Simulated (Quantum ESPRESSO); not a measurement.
# Ga₂O₃: crystal structure

Ga₂O₃ (space group R3̄c, No. 167); a = 5.058 Å and c = 13.617 Å. The picture shows the structure after relaxing cell and atoms with PBE in Quantum ESPRESSO.

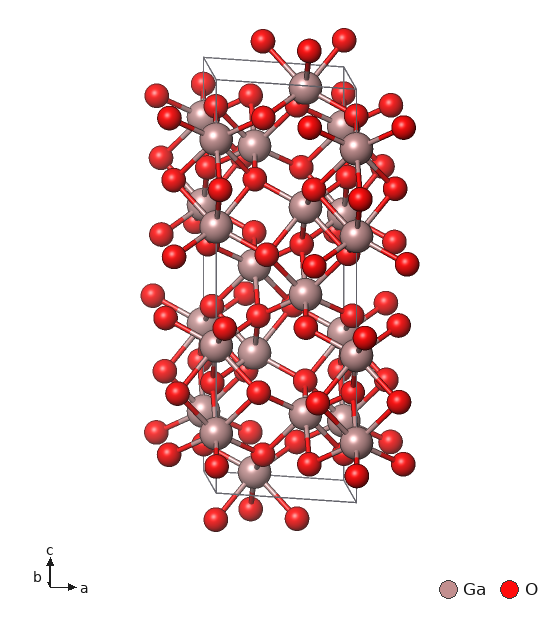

Thin lines mark the conventional cell. Atoms beyond the cell are drawn where they complete the neighbours of those inside.

Around each Ga lie six O, three at 1.95 Å and three at 2.10 Å. Each O is bound to four Ga. Taken together, the bonds run through the whole crystal in three dimensions.

With 6 formula units in a cell of 301.7 Å³ the density is 6.19 g/cm³.

The run (Quantum ESPRESSO's pw.x, cell relaxation, PBE, Ga2O3, 10 atoms, k-mesh 6×6×6, cutoff 612.3 eV) took 5.8 min on 4 MPI ranks of Arm Neoverse V1, shared host.

[This study's Quantum ESPRESSO runs used version 7.5.]
